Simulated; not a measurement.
# Relaxation around Al on the Si site in Sc₂Si₂O₇

Al on the Si site in Sc₂Si₂O₇, a crystal with space group C2/m: charge state −1, in a supercell of 88 atoms. The atoms were relaxed with LDA.

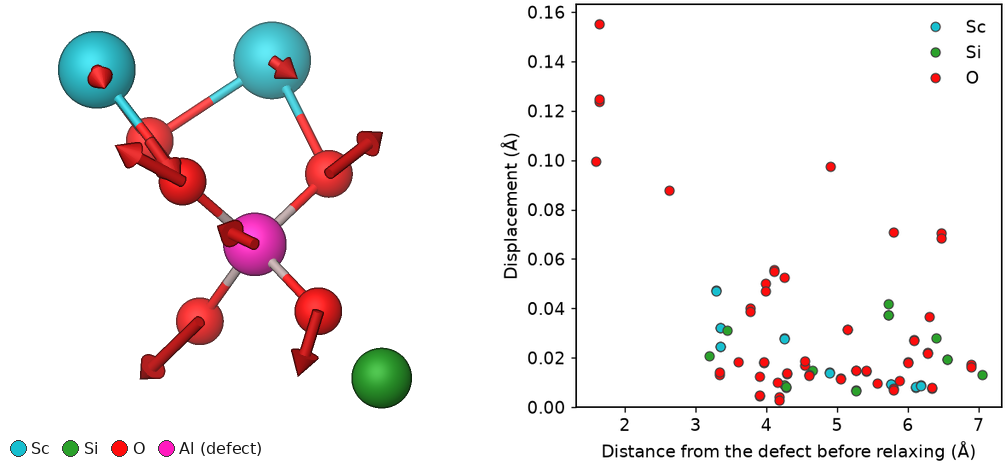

Left: the surroundings of the defect before relaxing, with arrows 10 times as long as the displacements. Right: how far each other atom moves.

The nearest neighbours of the Al atom are four O. Their distance from it grows from 1.62 to 1.73 Å on average. Al itself leaves the site's centre by 0.11 Å. The largest displacement of another atom is 0.16 Å; beyond 4.7 Å, half the shortest distance between a defect and its periodic image, no atom moves by more than 0.10 Å.

Run time: 1.8 min on 4 threads of Arm Neoverse V2, shared host (relaxation of atoms, LDA, Sc16AlSi15O56, 88 atoms, charge -1, k-mesh 1×1×1, cutoff 420 eV).
